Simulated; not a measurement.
# BAs: gap against strain, [110]

BAs, cubic, space group F4̄3m (No. 216), with a = 4.782 Å. The crystal was stretched or squeezed along [110] and left free in the directions perpendicular to that; bands by the unnamed code with r²SCAN and spin–orbit coupling. The gap is that between the band edges, searched over the whole zone.

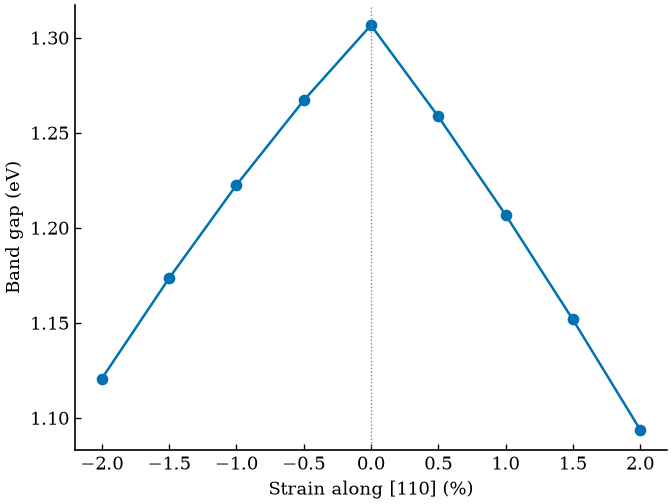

Strain of either sign narrows the gap from its 1.31 eV at rest: compression by 79 meV per percent, stretching by 96 meV per percent, taken from the steps next to rest. Band edges that are degenerate in the cubic crystal split under strain of either sign, which is why the gap has a peak at rest. Gaps from r²SCAN tend to fall short of measured ones.

Unless a measurement is named, the values are calculated.

Wall times in the study that this comes from, which may hold more runs than are used here (unnamed code, r2SCAN, spin-orbit, BAs, 2 atoms, cutoff 500 eV), all on 4 threads of Intel Xeon at 2.50GHz (Skylake/Cascade Lake), shared host:

| run | k-mesh | dense mesh | runs | wall time |
| --- | --- | --- | --- | --- |
| SCF | 6×6×6 | – | 1 | 10 s |
| cell relaxation | 8×8×8 | – | 2 | 26 to 38 s each |
| SCF | 8×8×8 | – | 1 | 16 s |
| SCF, dense-mesh levels and bands, from a saved state | 8×8×8 | 16×16×16 | 1 | 34 s |
| SCF and states at listed k-points, from a saved state | 8×8×8 | – | 22 | 11 to 42 s each |
| relaxation of atoms | 8×8×8 | – | 12 | 67 to 93 s each |
| SCF, dense-mesh levels and bands, from a saved state | 8×8×8 | 8×8×8 | 8 | 34 to 43 s each |

Each time is that of one step. Some steps read the files of earlier runs, which need not all be listed here.
